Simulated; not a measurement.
# C3H4SSi: a spread of methods and bases

How do the results and run time of C3H4SSi respond when the settings are drawn wide?

Program: an electronic-structure code, Gaussian basis. Level of theory: the settings change from run to run. These are calculated values, not measurements.

## (1) The molecule

The geometry comes from an earlier relaxation with PBE0-D4 in a triple-zeta def2 set; it is a stationary point, not always the lowest conformer.

9 atoms, charge 0, spin multiplicity 1.

Atoms are counted from 1 here; the program's logs count them from 0.

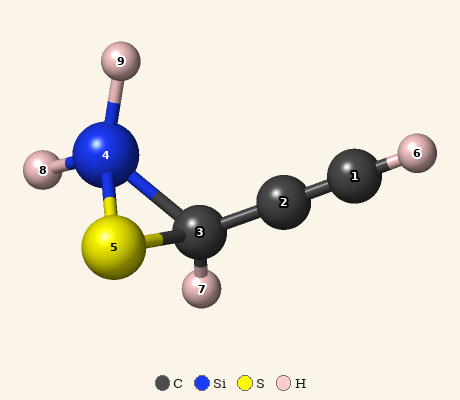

The structure; carbon dark grey, silicon blue, sulfur yellow, hydrogen pink; atoms are numbered from 1 in the order of the file.

## (2) r2SCANh/def2-mTZVPP

This run has D3(BJ) dispersion.

in.yaml

```yaml
crystal:
  periodic: [false, false, false]
  atoms:
    - {symbol: C, position_ang: [-0.265725, 2.286705, 0.530067]}
    - {symbol: C, position_ang: [-0.012484, 1.247729, -0.019227]}
    - {symbol: C, position_ang: [0.268778, 0.007574, -0.663308]}
    - {symbol: Si, position_ang: [-0.125065, -1.614345, 0.154135]}
    - {symbol: S, position_ang: [1.814737, -0.898948, -0.093257]}
    - {symbol: H, position_ang: [-0.483929, 3.208583, 1.014331]}
    - {symbol: H, position_ang: [0.212687, 0.039381, -1.748825]}
    - {symbol: H, position_ang: [-0.584146, -2.739475, -0.689089]}
    - {symbol: H, position_ang: [-0.736253, -1.583504, 1.497874]}
basis:
  gaussian: {orbitals: def2-mTZVPP}
hamiltonian: {xc: {name: r2SCANh}, dispersion: d3bj}
```

On the command line:

```sh
$ dft run in.yaml --threads 2 --pin off --events-out ev --progress --plain --max-ram 4352MiB
```

What it wrote:

```text
Warning: the engine holds no damping parameters fitted to this dispersion correction and functional, so the run takes those fitted to r2scanh beside the three-body term, which d3bj leaves out (hamiltonian.dispersion, under Limitations)
Functional definition: r2SCANh
  name "r2SCANh"
  cite "Bursch, Neugebauer, Ehlert & Grimme, J. Chem. Phys. 156, 134105 (2022) doi:10.1063/5.0086040"
  cite "Furness, Kaplan, Ning, Perdew & Sun, J. Phys. Chem. Lett. 11, 8208 (2020) doi:10.1021/acs.jpclett.0c02405"
  cite "Furness, Kaplan, Ning, Perdew & Sun, J. Phys. Chem. Lett. 11, 9248 (2020) doi:10.1021/acs.jpclett.0c03077"
  parent r2scan
  parameter a = 0.1
  parameter k0 = 0.174
  parameter k1 = 0.065
  parameter a1 = 4.9479
  exchange = (1 - a)*r2scan_x(k0 = k0, k1 = k1, a1 = a1) + a*exact_x
  correlation = r2scan_c
1276 factors; their error is unknown
mean field evaluation 1: about -21876.7623 eV, gradient 5.5e1 eV
mean field evaluation 2: about -21866.3322 eV, gradient 7.9e1 eV
mean field evaluation 4: about -21884.3115 eV, gradient 1.1e1 eV
mean field evaluation 8: about -21884.5833 eV, gradient 2.2e-1 eV
mean field evaluation 16: about -21884.6147 eV, gradient 2.9e-4 eV
mean field -21884.61469806 eV, -804.2447562289 hartree, gradient 5.4e-5 eV, S^2 0.000000; 0 other end points of the search recorded, 0 dependent functions left out
reference -21884.61470891 eV, -804.2447566278 hartree; 26, 26 occupied and 105, 105 virtual orbitals, 1276 factors
Total energy: -21884.68692787 eV, -804.2474106257 hartree
```

Wall time 3.3 s (2 threads of Intel Xeon at 2.80GHz, shared host).

## (3) RPBE/aug-cc-pVTZ

This run has unrestricted orbitals, D3(BJ) dispersion.

Edit in.yaml of step 2 so:

```diff
@@ -13,3 +13,5 @@
 basis:
-  gaussian: {orbitals: def2-mTZVPP}
-hamiltonian: {xc: {name: r2SCANh}, dispersion: d3bj}
+  gaussian: {orbitals: aug-cc-pVTZ}
+magnetization: {spin_polarized: true, initial_magnetization: 0}
+hamiltonian: {xc: {name: RPBE}, dispersion: d3bj}
+output: {forces: true}
```

Launched as before.

What it wrote, shortened:

```text
Functional definition: RPBE
  name "RPBE"
  cite "Hammer, Hansen & Nørskov, Phys. Rev. B 59, 7413 (1999) doi:10.1103/PhysRevB.59.7413"
  cite "Perdew, Burke & Ernzerhof, Phys. Rev. Lett. 77, 3865 (1996) doi:10.1103/PhysRevLett.77.3865"
[...]
1518 factors; their error is unknown
[...]
mean field -21887.51363151 eV, -804.3512900683 hartree, gradient 3.6e-5 eV, S^2 0.000000; 0 other end points of the search recorded, 0 dependent functions left out
[...]
reference -21887.51370396 eV, -804.3512927308 hartree; 26, 26 occupied and 304, 304 virtual orbitals, 1518 factors
Total energy: -21889.01880859 eV, -804.4066043058 hartree
Atom 0 at    -0.265725     2.286705     0.530067 Å, force    -0.246991     1.013415     0.546855 eV/Å
Atom 1 at    -0.012484     1.247729    -0.019227 Å, force     0.277190    -1.120600    -0.538188 eV/Å
Atom 2 at     0.268778     0.007574    -0.663308 Å, force    -0.233323     0.367101    -0.177548 eV/Å
Atom 3 at    -0.125065    -1.614345     0.154135 Å, force    -0.311576    -0.214997     0.109567 eV/Å
Atom 4 at     1.814737    -0.898948    -0.093257 Å, force     0.713239    -0.021249     0.072240 eV/Å
Atom 5 at    -0.483929     3.208583     1.014331 Å, force    -0.040776     0.174240     0.091566 eV/Å
Atom 6 at     0.212687     0.039381    -1.748825 Å, force    -0.001165    -0.033244    -0.178008 eV/Å
Atom 7 at    -0.584146    -2.739475    -0.689089 Å, force    -0.065659    -0.180280    -0.138725 eV/Å
Atom 8 at    -0.736253    -1.583504     1.497874 Å, force    -0.090940     0.015613     0.212241 eV/Å
Dipole moment:    -0.294482    -0.143648    -0.026574 e Å
```

Wall time 12 s (2 threads of Intel Xeon at 2.80GHz, shared host); peak memory 0.68 GiB.

Largest force 1.274 eV/Å, dipole 1.58 D, ⟨S²⟩ 0.000.

## (4) B2PLYP/aug-pcseg-2

This run has charge +1, multiplicity 2.

Edit in.yaml of step 3 so:

```diff
@@ -13,5 +13,6 @@
 basis:
-  gaussian: {orbitals: aug-cc-pVTZ}
-magnetization: {spin_polarized: true, initial_magnetization: 0}
-hamiltonian: {xc: {name: RPBE}, dispersion: d3bj}
+  gaussian: {orbitals: aug-pcseg-2}
+total_charge: 1
+magnetization: {spin_polarized: true, initial_magnetization: 1}
+hamiltonian: {xc: {name: B2PLYP}}
 output: {forces: true}
```

The command is unchanged.

What it wrote, shortened:

```text
Functional definition: B2PLYP
  name "B2PLYP"
  cite "Grimme, J. Chem. Phys. 124, 034108 (2006) doi:10.1063/1.2148954"
  cite "Becke, Phys. Rev. A 38, 3098 (1988) doi:10.1103/PhysRevA.38.3098"
  cite "Lee, Yang & Parr, Phys. Rev. B 37, 785 (1988) doi:10.1103/PhysRevB.37.785"
[...]
2046 factors; integrals over basis functions are off by at most 1.0e-3 eV
[...]
mean field -21863.75978040 eV, -803.4783521410 hartree, gradient 3.1e-6 eV, S^2 0.778124; 6 other end points of the search recorded, 0 dependent functions left out
13 core orbitals not correlated: weight in the atoms' cores, before any rotation towards them, 1.000 or more for the frozen orbitals, at most 0.000 for the correlated occupied ones
reference -21863.75997043 eV, -803.4783591246 hartree; 13, 12 occupied and 304, 305 virtual orbitals, 2046 factors
second order -24.20054594 eV of doubles, -0.00000000 eV of singles
[...]
Total energy: -21870.29411784 eV, -803.7184846127 hartree
Atom 0 at    -0.265725     2.286705     0.530067 Å, force    -0.214439     1.130198     0.645763 eV/Å
Atom 1 at    -0.012484     1.247729    -0.019227 Å, force     0.884392    -1.929271    -1.104680 eV/Å
Atom 2 at     0.268778     0.007574    -0.663308 Å, force     0.306712     1.650976    -0.174755 eV/Å
Atom 3 at    -0.125065    -1.614345     0.154135 Å, force    -1.251589    -1.781027     0.605652 eV/Å
Atom 4 at     1.814737    -0.898948    -0.093257 Å, force     0.355344     0.727353     0.338152 eV/Å
Atom 5 at    -0.483929     3.208583     1.014331 Å, force    -0.061799     0.056736     0.038776 eV/Å
Atom 6 at     0.212687     0.039381    -1.748825 Å, force    -0.430612    -0.340086    -0.044040 eV/Å
Atom 7 at    -0.584146    -2.739475    -0.689089 Å, force     0.111068     0.441983    -0.164651 eV/Å
Atom 8 at    -0.736253    -1.583504     1.497874 Å, force     0.300923     0.043137    -0.140218 eV/Å
Dipole moment:    -0.327197     0.064326    -0.010242 e Å
```

Wall time 2.9 min (2 threads of Intel Xeon at 2.80GHz, shared host); peak memory 2 GiB.

Largest force 2.393 eV/Å, ⟨S²⟩ 0.778.

## (5) r2SCAN50/ANO-RCC-VTZP

Options: unrestricted orbitals, density fitting with cc-pVTZ-jkfit, D4 dispersion, relativity set to none.

Edit in.yaml of step 4 so:

```diff
@@ -13,6 +13,5 @@
 basis:
-  gaussian: {orbitals: aug-pcseg-2}
-total_charge: 1
-magnetization: {spin_polarized: true, initial_magnetization: 1}
-hamiltonian: {xc: {name: B2PLYP}}
+  gaussian: {orbitals: ANO-RCC-VTZP, fitting: {mean_field: cc-pVTZ-jkfit}}
+magnetization: {spin_polarized: true, initial_magnetization: 0}
+hamiltonian: {xc: {name: r2SCAN50}, dispersion: d4, pseudopotentials: {relativity: none}}
 output: {forces: true}
```

Same command.

What it wrote, shortened:

```text
Functional definition: r2SCAN50
  name "r2SCAN50"
  cite "Bursch, Neugebauer, Ehlert & Grimme, J. Chem. Phys. 156, 134105 (2022) doi:10.1063/5.0086040"
  cite "Furness, Kaplan, Ning, Perdew & Sun, J. Phys. Chem. Lett. 11, 8208 (2020) doi:10.1021/acs.jpclett.0c02405"
  cite "Furness, Kaplan, Ning, Perdew & Sun, J. Phys. Chem. Lett. 11, 9248 (2020) doi:10.1021/acs.jpclett.0c03077"
  parent r2scan
[...]
599 factors; integrals over basis functions are off by at most 4.4e-1 eV
[...]
mean field -21873.31342478 eV, -803.8294420964 hartree, gradient 7.7e-5 eV, S^2 0.000000; 0 other end points of the search recorded, 0 dependent functions left out
[...]
reference -21873.31343868 eV, -803.8294426071 hartree; 26, 26 occupied and 188, 188 virtual orbitals, 599 factors
WARN: the results are in doubt because the basis set is contracted for relativity, which is off
Total energy: -21873.39095041 eV, -803.8322911105 hartree
Atom 0 at    -0.265725     2.286705     0.530067 Å, force     0.215975    -0.891936    -0.470493 eV/Å
Atom 1 at    -0.012484     1.247729    -0.019227 Å, force    -0.228499     1.027021     0.556875 eV/Å
Atom 2 at     0.268778     0.007574    -0.663308 Å, force     0.071244    -0.220889    -0.108690 eV/Å
Atom 3 at    -0.125065    -1.614345     0.154135 Å, force     0.081096     0.146829    -0.053712 eV/Å
Atom 4 at     1.814737    -0.898948    -0.093257 Å, force    -0.427318     0.074253    -0.052638 eV/Å
Atom 5 at    -0.483929     3.208583     1.014331 Å, force     0.074575    -0.315612    -0.166132 eV/Å
Atom 6 at     0.212687     0.039381    -1.748825 Å, force     0.035962     0.007504     0.371867 eV/Å
Atom 7 at    -0.584146    -2.739475    -0.689089 Å, force     0.075757     0.178409     0.130330 eV/Å
Atom 8 at    -0.736253    -1.583504     1.497874 Å, force     0.101208    -0.005579    -0.207406 eV/Å
Dipole moment:    -0.339329    -0.182223    -0.015302 e Å
In doubt: the basis set is contracted for relativity, which is off
```

It took 15 s on 2 threads of Intel Xeon at 2.80GHz, shared host; peak memory 0.56 GiB.

Largest force 1.190 eV/Å, dipole 1.85 D, ⟨S²⟩ 0.000. The log holds a warning on this run.

## (6) wPBEh/def2-TZVPD

Options: high accuracy.

Edit in.yaml of step 5 so:

```diff
@@ -13,5 +13,5 @@
 basis:
-  gaussian: {orbitals: ANO-RCC-VTZP, fitting: {mean_field: cc-pVTZ-jkfit}}
-magnetization: {spin_polarized: true, initial_magnetization: 0}
-hamiltonian: {xc: {name: r2SCAN50}, dispersion: d4, pseudopotentials: {relativity: none}}
+  gaussian: {orbitals: def2-TZVPD}
+hamiltonian: {xc: {name: wPBEh}}
+accuracy: high
 output: {forces: true}
```

The command is unchanged.

What it wrote, shortened:

```text
Functional definition: wPBEh
  name "wPBEh"
  cite "Heyd, Scuseria & Ernzerhof, J. Chem. Phys. 118, 8207 (2003) doi:10.1063/1.1564060"
  cite "Krukau, Vydrov, Izmaylov & Scuseria, J. Chem. Phys. 125, 224106 (2006) doi:10.1063/1.2404663"
  cite "Heyd & Scuseria, J. Chem. Phys. 120, 7274 (2004) doi:10.1063/1.1668634"
  cite "Ernzerhof & Perdew, J. Chem. Phys. 109, 3313 (1998) doi:10.1063/1.476928"
  cite "Perdew, Burke & Ernzerhof, Phys. Rev. Lett. 77, 3865 (1996) doi:10.1103/PhysRevLett.77.3865"
  parent pbe
[...]
3774 factors; integrals over basis functions are off by at most 4.0e-9 eV
169 factors; integrals over basis functions are off by at most 1.6e-9 eV
[...]
mean field -21878.94742134 eV, -804.0364876512 hartree, gradient 6.7e-8 eV, S^2 0.000000; 0 other end points of the search recorded, 0 dependent functions left out
[...]
reference -21878.94742694 eV, -804.0364878570 hartree; 26, 26 occupied and 210, 210 virtual orbitals, 3774 factors
Total energy: -21878.94742694 eV, -804.0364878570 hartree
Atom 0 at    -0.265725     2.286705     0.530067 Å, force    -0.004651     0.016621     0.005776 eV/Å
Atom 1 at    -0.012484     1.247729    -0.019227 Å, force    -0.000658    -0.004226    -0.012889 eV/Å
Atom 2 at     0.268778     0.007574    -0.663308 Å, force    -0.027499     0.039382    -0.004072 eV/Å
Atom 3 at    -0.125065    -1.614345     0.154135 Å, force    -0.026951    -0.027606     0.003816 eV/Å
Atom 4 at     1.814737    -0.898948    -0.093257 Å, force     0.050654    -0.018896     0.005018 eV/Å
Atom 5 at    -0.483929     3.208583     1.014331 Å, force     0.001792    -0.006490    -0.004289 eV/Å
Atom 6 at     0.212687     0.039381    -1.748825 Å, force     0.000988     0.000779     0.006472 eV/Å
Atom 7 at    -0.584146    -2.739475    -0.689089 Å, force     0.002849     0.002767     0.004949 eV/Å
Atom 8 at    -0.736253    -1.583504     1.497874 Å, force     0.003476    -0.002331    -0.004782 eV/Å
Dipole moment:    -0.313056    -0.162536    -0.020131 e Å
```

It took 29 s on 2 threads of Intel Xeon at 2.80GHz, shared host; peak memory 1.4 GiB.

Largest force 0.054 eV/Å, dipole 1.70 D.

(Continued in part 2 of 2.)
